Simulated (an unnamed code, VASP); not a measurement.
# ZnS (Sphalerite) in two plane-wave programs

One calculation is typed for both programs; each brings its own data sets. How far apart do they land? The cell is taken from a series of VASP runs on this material, whose earlier steps may have relaxed, scaled or displaced it; both programs get it as it stands. Valence electrons are named where the data sets of a main pair hold unlike numbers.

Calculated with the unnamed code; plane waves, with VASP 6.6.1 beside it; band structure at HSE06.

### Step 1. Starting point

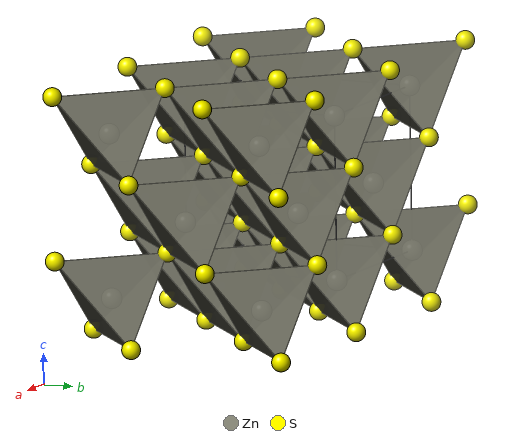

The cell as given, slightly off an axis (zinc grey, sulfur yellow). 2×1×1 cells are drawn. This picture shows the conventional cell, with its axes. Some periodic images of atoms are drawn too.

### Step 2. The unnamed code: band structure, HSE06

The unnamed code runs on its default PAW (the set named soft_2) files.

The same path points are solved in both programs, so levels can be compared one by one.

Input file input.yaml:

```yaml
crystal:
  lattice:
    - [0.0, 2.7002998892, 2.7002998892]
    - [2.7002998892, 0.0, 2.7002998892]
    - [2.7002998892, 2.7002998892, 0.0]
  atoms:
    - { symbol: Zn, position: [0.0, 0.0, 0.0] }
    - { symbol: S, position: [0.25, 0.25, 0.25] }
hamiltonian:
  xc: { exchange: pbe, correlation: pbe, exx: { coeff: 0.25, omega: 0.2 } }
  pseudopotentials: { kind: paw }
kpoints:
  mp_grid: { grid: [5, 5, 5] }
  band_path:
    path:
      - [0.0, 0.0, 0.0]
      - [0.5, 0.0, 0.5]
      - [0.5, 0.2, 0.7]
      - [0.4, 0.35, 0.75]
      - [0.15, 0.15, 0.3]
      - [0.2, 0.2, 0.2]
      - [0.55, 0.4, 0.55]
      - [0.6, 0.25, 0.65]
      - [0.5, 0.25, 0.75]
      - [0.5, 0.5, 0.5]
      - [0.375, 0.375, 0.75]
      - [0.5, 0.0, 0.5]
    npoints: 1
scf:
  occupations: { method: gaussian, width: 0.05 }
  n_extra_bands: 7
output:
  forces: true
  stress: true
  eigenvalues: true
```

Command:

```console
$ dft run input.yaml --threads 4 --pin off --max-ram 9216MiB --backend cpu --events-out ev --progress --plain --runs-dir out
```

Numbers of over 12 decimals in the logs are rounded to 6 here.

The program printed:

```text
Warning: output.stress: scf.convergence.dr2_threshold = 1e-7 eV (the SCF's general default) is looser than the 2e-10 eV advised for a printed stress (1e-10 eV for each atom of the cell: 2). What an SCF threshold leaves in a stress goes as its square root, and in the free energy as the threshold itself, and one threshold admits the most on a small cell: [figures from the program's tests cut] Set scf.convergence.dr2_threshold to 2e-10 eV or tighter. The threshold is an SCF's pass mark: one that does not reach it within its budget of iterations ends unconverged, or closes short of it on a stop that the run arms, and scf.convergence.dr2_threshold's page says what that costs each kind of run
Warning: output.stress: scf.exx.energy_threshold = 1e-6 eV is looser than the 2e-8 eV advised for a stress under a hybrid functional (1e-8 eV for each atom of the cell: 2). Every SCF of the exchange loop can meet its threshold on dr2 while the loop round them stops early: no threshold on dr2 bounds what that leaves in the stress. Set scf.exx.energy_threshold to 2e-8 eV or tighter. The threshold is the loop's pass mark: a loop that does not reach it within its budget of cycles ends unconverged, and scf.exx.energy_threshold's page has the law
scf.n_extra_bands = 7 over 9 filled bands (N_el = 18.0): the run solves 16 bands
Engine: dft, aarch64-unknown-linux-gnu
Pseudopotentials: kind: paw
Pseudopotential: Zn, paw, valence charge 12, recommended cutoff 420 eV (normal), Zn.paw
Pseudopotential: S, paw, valence charge 6, recommended cutoff 420 eV (normal), S.paw
Functional definition: unnamed
  parameter a_1 = 0.25
  parameter omega_1 = 0.2/angstrom
  exchange = pbe_x + (-a_1)*pbe_x_sr(omega_1) + a_1*exact_x_sr(omega_1)
  correlation = pbe_c
Crystal: 2 atoms, lattice volume = 39.379 Å³
Basis set: ecut = 420 eV, 749 PW (Γ), exchange–correlation on 54×54×54 points (8 copies of the dense FFT grid, shifted against one another)
Bands: 16, of which v1, the nominal top of the filled ones, is band 9 counted from 1 (8 counted from 0)
Symmetry: 24 space group operations
Space group: F-43m (ITA 216), of the structure as read, at distance tolerance 3.4e-5 Å
k-points: 10 of 125 (time reversal used)
Non-local potential: Zn, projectors of the file, l = 0: 2, l = 1: 2, l = 2: 3, l = 3: 1
Non-local potential: S, projectors of the file, l = 0: 2, l = 1: 2, l = 2: 2
PAW form: soft (Blöchl's): semilocal exchange-correlation on the pseudo side does not see the compensation charge
PAW frozen core: Zn, regenerated for the run's functional, and the local potential with it (the file was generated under x = pbe(κ = 0.804, μ = 0.219515), c = pbe(β = 0.066725))
PAW frozen core: S, regenerated for the run's functional, and the local potential with it (the file was generated under x = pbe(κ = 0.804, μ = 0.219515), c = pbe(β = 0.066725))
PAW one-centre angular grid: Zn, 590 points (default); XC on 64 Gauss nodes
PAW one-centre angular grid: S, 110 points (default); XC on 64 Gauss nodes
Initial density: superposition of atomic densities (neutral atoms: chi_scale 0, normalization atom), corrected by the library's trained network
Initial wavefunctions: pseudopotential atomic-orbital guess
Functional: x = pbe(κ = 0.804, μ = 0.219515), c = pbe(β = 0.066725), warm-up for x = pbe(κ = 0.804, μ = 0.219515) + 0.25 (exact − pbe) at short range (hse, ω = 0.2 Å⁻¹), c = pbe(β = 0.066725)
SCF iter   1: F=—  HF=-4222.718649 eV  |F-HF|=—  |Δ(HF+E_count)|=         —  Δρ=1.70e-3  dr2=1.02e-3  ethr=1.77e-3  ⟨swp⟩=10.4  Hψ=850  notcnv=0
preconditioner: auto → none  [insulator: Δε(μ)=2.116 eV  Ē_g=14.800 eV  σ=0.050 eV  W_gap=1.00  n_scr=14 (ndim 8)  ℏωp=25.1 eV  f_vac=0.026  D(μ)=0.00/eV (n_scr^D=0)]
SCF iter   2: F=—  HF=-4222.718295 eV  |F-HF|=—  |Δ(HF+E_count)|=   3.54e-4  Δρ=1.42e-3  dr2=5.16e-4  ethr=5.66e-6  ⟨swp⟩=4.1  Hψ=485  notcnv=0
iter 3 solved again at ethr=1.95e-8 eV; its pass at ethr=2.87e-6 eV (dr2=3.51e-6 eV) is discarded
SCF iter   3: F=-4222.718114 eV  HF=-4222.718078 eV  |F-HF|=3.57e-5  |Δ(HF+E_count)|=   2.17e-4  Δρ=1.67e-4  dr2=3.91e-6  ethr=1.95e-8  ⟨swp⟩=3.2  Hψ=630  notcnv=0
SCF 1 stopped early in 3 iterations: F = -4222.718114 eV  dr2 = 3.91e-6
  greatest PAW one-centre occupation: 0.983 electrons in one spin orbital (limit 2), on the Zn atom at site 0 (counted from 0), in its partial waves of l = 2
Initial density: handed on by an earlier stage of this run
Initial wavefunctions: those handed on with the density
Functional: x = pbe(κ = 0.804, μ = 0.219515) + 0.25 (exact − pbe) at short range (hse, ω = 0.2 Å⁻¹), c = pbe(β = 0.066725)
Exchange kernel: α = 0.2500, screened, ω = 0.2000 Å⁻¹, Wigner–Seitz truncation, v(0) = 1123.7832 eV·Å³, q-mesh 5×5×5, nearest image of the exchange supercell L = 19.09 Å, pair-density grid 15×15×15, without the augmentation charges, whose exchange is taken in its separable form by FFT convolution over the k-point mesh (sized by the pseudopotential files, 24×24×24 at the most), smooth part of the exact exchange by density-matrix convolution
Frozen-core exchange: fock
SCF iter   1: F=—  HF=-4223.424332 eV  |F-HF|=—  |Δ(HF+E_count)|=         —  Δρ=2.21e-2  dr2=1.01e-1  ethr=2.17e-7  ⟨swp⟩=8.5  Hψ=902  notcnv=0
preconditioner: auto → none  [insulator: Δε(μ)=3.343 eV  Ē_g=17.561 eV  σ=0.050 eV  W_gap=1.00  n_scr=14 (ndim 8)  ℏωp=25.1 eV  f_vac=0.027  D(μ)=0.00/eV (n_scr^D=0)]
SCF iter   2: F=—  HF=-4223.396810 eV  |F-HF|=—  |Δ(HF+E_count)|=   2.75e-2  Δρ=3.63e-3  dr2=7.02e-3  ethr=2.17e-7  ⟨swp⟩=5.0  Hψ=650  notcnv=0
SCF iter   3: F=—  HF=-4223.389913 eV  |F-HF|=—  |Δ(HF+E_count)|=   6.90e-3  Δρ=3.33e-3  dr2=2.87e-3  ethr=2.17e-7  ⟨swp⟩=4.9  Hψ=531  notcnv=0
SCF iter   4: F=—  HF=-4223.389792 eV  |F-HF|=—  |Δ(HF+E_count)|=   1.22e-4  Δρ=5.70e-4  dr2=1.27e-3  ethr=2.17e-7  ⟨swp⟩=4.0  Hψ=413  notcnv=0
SCF iter   5: F=—  HF=-4223.398862 eV  |F-HF|=—  |Δ(HF+E_count)|=   9.07e-3  Δρ=1.94e-3  dr2=7.77e-4  ethr=2.17e-7  ⟨swp⟩=4.8  Hψ=467  notcnv=0
SCF iter   6: F=—  HF=-4223.398584 eV  |F-HF|=—  |Δ(HF+E_count)|=   2.77e-4  Δρ=1.21e-4  dr2=2.13e-5  ethr=2.17e-7  ⟨swp⟩=4.0  Hψ=417  notcnv=0
SCF iter   7: F=—  HF=-4223.398695 eV  |F-HF|=—  |Δ(HF+E_count)|=   1.11e-4  Δρ=2.27e-4  dr2=1.17e-5  ethr=2.14e-8  ⟨swp⟩=4.2  Hψ=475  notcnv=0
SCF iter   8: F=-4223.398691 eV  HF=-4223.398691 eV  |F-HF|=2.30e-7  |Δ(HF+E_count)|=   3.91e-6  Δρ=1.78e-5  dr2=7.63e-7  ethr=2.14e-8  ⟨swp⟩=3.0  Hψ=325  notcnv=0
SCF 2 stopped early in 8 iterations: F = -4223.398691 eV  dr2 = 7.63e-7
  greatest PAW one-centre occupation: 0.986 electrons in one spin orbital (limit 2), on the Zn atom at site 0 (counted from 0), in its partial waves of l = 2
hybrid outer 1: dexx = +9.620e-3 eV, tail = 3.64e-5 eV
Exchange kernel: α = 0.2500, screened, ω = 0.2000 Å⁻¹, Wigner–Seitz truncation, v(0) = 1123.7832 eV·Å³, q-mesh 5×5×5, nearest image of the exchange supercell L = 19.09 Å, pair-density grid 15×15×15, without the augmentation charges, whose exchange is taken in its separable form by FFT convolution over the k-point mesh (sized by the pseudopotential files, 24×24×24 at the most), smooth part of the exact exchange by density-matrix convolution
Frozen-core exchange: fock
SCF iter   1: F=—  HF=-4223.398139 eV  |F-HF|=—  |Δ(HF+E_count)|=         —  Δρ=1.06e-4  dr2=3.31e-6  ethr=1.01e-6  ⟨swp⟩=4.6  Hψ=356  notcnv=0
preconditioner: auto → none  [insulator: Δε(μ)=3.369 eV  Ē_g=17.268 eV  σ=0.050 eV  W_gap=1.00  n_scr=14 (ndim 8)  ℏωp=25.1 eV  f_vac=0.029  D(μ)=0.00/eV (n_scr^D=0)]
SCF iter   2: F=—  HF=-4223.398138 eV  |F-HF|=—  |Δ(HF+E_count)|=   4.98e-7  Δρ=1.31e-5  dr2=1.77e-7  ethr=1.46e-8  ⟨swp⟩=3.1  Hψ=331  notcnv=0
SCF iter   3: F=—  HF=-4223.398139 eV  |F-HF|=—  |Δ(HF+E_count)|=   9.26e-7  Δρ=1.81e-5  dr2=8.41e-8  ethr=1.36e-10  ⟨swp⟩=4.3  Hψ=510  notcnv=0  defer=1
SCF iter   4: F=-4223.398139 eV  HF=-4223.398139 eV  |F-HF|=8.82e-11  |Δ(HF+E_count)|=   2.90e-8  Δρ=1.33e-6  dr2=3.04e-9  ethr=1.36e-10  ⟨swp⟩=3.5  Hψ=348  notcnv=0
SCF 3 converged in 4 iterations: F = -4223.398139 eV  dr2 = 3.04e-9
  Residual-converged pass: ⟨swp⟩=2.9  Hψ=269  notcnv=0  max |occ|·‖R‖ = 2.4e-6 eV (tolerance 2.4e-6 eV)  dr2=3.04e-9  dr2_onsite=8.35e-11  max |Δocc| = 0.0e0
hybrid outer 2: dexx = +9.024e-7 eV, tail = 1.74e-8 eV, Δε = 3.11e-3 eV (about 8.22e-5 eV left of the loop's levels)
NSCF: frozen V_eff on 12 k-points
hybrid SCF converged: 2 outer / 12 inner (+3 warm-up), last move |dexx| = 9.02e-7 eV, tail = 1.74e-8 eV
Stability not checked: this state was not tested for a lower state beside it, because the functional holds exact exchange (a hybrid, or Hartree-Fock), whose exchange loop this test does not read (fock_operator; see scf.lower_state_search)
Free energy (F): -4223.398139 eV
Frozen-core exchange: fock
Harris-Foulkes:  -4223.398139 eV  (|F-HF|=8.82e-11)
Internal energy: -4223.398139 eV  (E = F + TS)
E sigma→0 (E₀):  -4223.398139 eV
Fermi energy:    6.752343 eV
--- Per-component energies (eV) ---
  E_band       = -27.004064
  E_kinetic    = 237.911558
  E_local      = -2049.909509  (includes V_loc(G=0)·N_el)
  E_nonlocal   = 647.302103
  E_hartree    = 862.167132
  E_xc         = -186.444895
  E_vxc        = -111.655750  (∫ρ·V_xc dr)
  E_exx        = -53.500379  (= α·E_x^exact, valence–valence)
  E_paw        = -2427.304362  (= ΣΔE_a)
  E_vpaw       = -367.985423  (= ΣTr[D̂ρ^β])
  E_aug_tail   = -0.000367  (compensation charges beyond the density's cutoff)
  E_ewald      = -1254.168422
  E_core_change = 0.549003  (= ΣΔE_core)
  E_smearing   = -0.000000  (= −TS)
  E_closure    = 0.000000  (closes the sum)
  Σ components = -4223.398139   (vs F -4223.398139, Δ=0.00e0)
--- Forces (eV/Å), atoms counted from 1 ---
  atom   1  Zn     0.00000000     0.00000000     0.00000000
  atom   2  S     -0.00000000     0.00000000    -0.00000000
  max |Σ_I F_I| component: 9.25e-17 eV/Å
--- Stress (GPa, compression-positive) ---
        1.110639       0.000000      -0.000000
        0.000000       1.110639       0.000000
       -0.000000       0.000000       1.110639
  P = ⅓ Tr σ = 1.1106 GPa (11.106 kbar)
--- Band table (eV; the first three rows and the last of 10) ---
  k-point 0: bands = [... 5 lower, -2.4049, 5.0673, 5.0673, 5.0673, 8.4366, 12.7763, 12.7763, 12.7763, ... 3 higher]
  k-point 1: bands = [... 5 lower, -2.4064, 2.7844, 4.7167, 4.7167, 9.7316, 12.9074, 13.3164, 13.3164, ... 3 higher]
  k-point 2: bands = [... 5 lower, -2.3805, 0.0304, 4.2292, 4.2292, 9.7119, 13.3382, 13.3382, 14.9293, ... 3 higher]
  k-point 9: bands = [... 5 lower, -2.0861, 0.3370, 2.0544, 2.9042, 11.6817, 12.2163, 13.5344, 16.3580, ... 3 higher]
```

It took 20 s on 4 threads of Arm Neoverse V1, shared host; peak memory 0.75 GiB.

### Step 3. VASP: band structure, HSE06

The same cell, functional, mesh and smearing now go to VASP, with its own data sets.

Lines of VASP's logs that name or quote its potential files are left out.

The run reads the wave functions of an earlier VASP run, which isn't shown here.

Input file INCAR:

```
SYSTEM = ZnS
PREC = Accurate
ENCUT = 400
EDIFF = 1E-06
NELM = 100
ISMEAR = 0
SIGMA = 0.05
LREAL = .FALSE.
ALGO = Normal
LHFCALC = .TRUE.
AEXX = 0.25
GGA = PE
HFSCREEN = 0.2
LASPH = .TRUE.
NBANDS = 15
PRECFOCK = Fast
LORBIT = 11
LWAVE = .FALSE.
LCHARG = .FALSE.
KPAR = 2
```

Input file POSCAR:

```
ZnS
1.0
    0.0000000000      2.7002998892      2.7002998892
    2.7002998892      0.0000000000      2.7002998892
    2.7002998892      2.7002998892      0.0000000000
Zn S
1 1
Direct
    0.0000000000      0.0000000000      0.0000000000
    0.2500000000      0.2500000000      0.2500000000
```

Input file KPOINTS:

```
Automatic mesh
0
Gamma
5 5 5
0 0 0
```

Input file KPOINTS_OPT:

```
Line mode
6
Line-mode
Reciprocal
  0.00000000   0.00000000   0.00000000 GAMMA
  0.50000000   0.00000000   0.50000000 X

  0.50000000   0.00000000   0.50000000 X
  0.50000000   0.25000000   0.75000000 W

  0.50000000   0.25000000   0.75000000 W
  0.37500000   0.37500000   0.75000000 K

  0.37500000   0.37500000   0.75000000 K
  0.00000000   0.00000000   0.00000000 GAMMA

  0.00000000   0.00000000   0.00000000 GAMMA
  0.50000000   0.50000000   0.50000000 L

  0.50000000   0.50000000   0.50000000 L
  0.62500000   0.25000000   0.62500000 U

  0.62500000   0.25000000   0.62500000 U
  0.50000000   0.25000000   0.75000000 W

  0.50000000   0.25000000   0.75000000 W
  0.50000000   0.50000000   0.50000000 L

  0.50000000   0.50000000   0.50000000 L
  0.37500000   0.37500000   0.75000000 K

  0.62500000   0.25000000   0.62500000 U
  0.50000000   0.00000000   0.50000000 X
```

The projector-augmented-wave data sets are Zn and S (PBE family, release 64).

Command:

```console
$ mpirun -np 2 vasp_std
```

The program printed:

```text
[banner, memory and clock lines left out]
running    2 mpi-ranks, on    1 nodes
 distrk:  each k-point on    1 cores,    2 groups
 distr:  one band on    1 cores,    1 groups

 POSCAR found type information on POSCAR ZnS
 POSCAR found :  2 types and       2 ions
 LDA part: xc-table for (Slater+PW92), standard interpolation
 found WAVECAR, reading the header
 POSCAR, INCAR and KPOINTS ok, starting setup
 FFT: planning ... GRIDC
 FFT: planning ... GRID_SOFT
 FFT: planning ... GRID
 reading WAVECAR
 the WAVECAR file was read successfully
 initial charge from wavefunction
 entering main loop
       N       E                     dE             d eps       ncg     rms          rms(c)
DAV:   1    -0.842085559405E+01   -0.84209E+01   -0.72425E-01   377   0.300E+01    0.209E+00
DAV:   2    -0.838319724877E+01    0.37658E-01   -0.23096E-01   356   0.103E+01    0.109E+00
DAV:   3    -0.838213645928E+01    0.10608E-02   -0.25074E-02   377   0.268E+00    0.839E-01
DAV:   4    -0.838194270960E+01    0.19375E-03   -0.27683E-03   321   0.608E-01    0.546E-01
DAV:   5    -0.838193201907E+01    0.10691E-04   -0.39265E-04   409   0.171E-01    0.348E-01
DAV:   6    -0.838192083903E+01    0.11180E-04   -0.38906E-05   321   0.630E-02    0.206E-01
DAV:   7    -0.838191278889E+01    0.80501E-05   -0.49597E-06   314   0.190E-02    0.112E-01
DAV:   8    -0.838191001960E+01    0.27693E-05   -0.25174E-06   321   0.109E-02    0.583E-02
DAV:   9    -0.838190909227E+01    0.92733E-06   -0.68510E-07   241   0.650E-03
   1 F= -.83819091E+01 E0= -.83819091E+01  d E =-.120078E-13
 Start KPOINTS_OPT (optional k-point list driver)
k-point batch [1-10\60]
       N       E                     dE             ncg
DAV:   1     0.142479380999E+03   -0.38420E+04      300
DAV:   2    -0.844828761934E+03   -0.98731E+03      342
DAV:   3    -0.911873232542E+03   -0.67044E+02      349
DAV:   4    -0.913002703213E+03   -0.11295E+01      412
DAV:   5    -0.913015107626E+03   -0.12404E-01      412
DAV:   6    -0.913015300218E+03   -0.19259E-03      412
DAV:   7    -0.913015304427E+03   -0.42090E-05      398
DAV:   8    -0.913015304522E+03   -0.94886E-07      311
[...]
k-point batch [51-60\60]
       N       E                     dE             ncg
DAV:   1     0.745009154597E+02   -0.59702E+04      300
DAV:   2    -0.891115109616E+03   -0.96562E+03      342
DAV:   3    -0.950911604536E+03   -0.59796E+02      363
DAV:   4    -0.951886819359E+03   -0.97521E+00      391
DAV:   5    -0.951898551443E+03   -0.11732E-01      398
DAV:   6    -0.951898739508E+03   -0.18806E-03      391
DAV:   7    -0.951898743501E+03   -0.39931E-05      384
DAV:   8    -0.951898743588E+03   -0.86821E-07      297
```

[end of part 1 of 2]

[Lines on the potential files, build, host, timing and source positions are cut from VASP's logs without a mark.]

[Logs are printed without paths, hosts, clocks, repeated set-up lines and the standing remarks that a program may print on its own settings, such as how far it seeks lower states.]

[Hosts, paths, dates, database ids (printed as entryN), source tags and the programs' standing remarks are cut or masked in the printed files.]
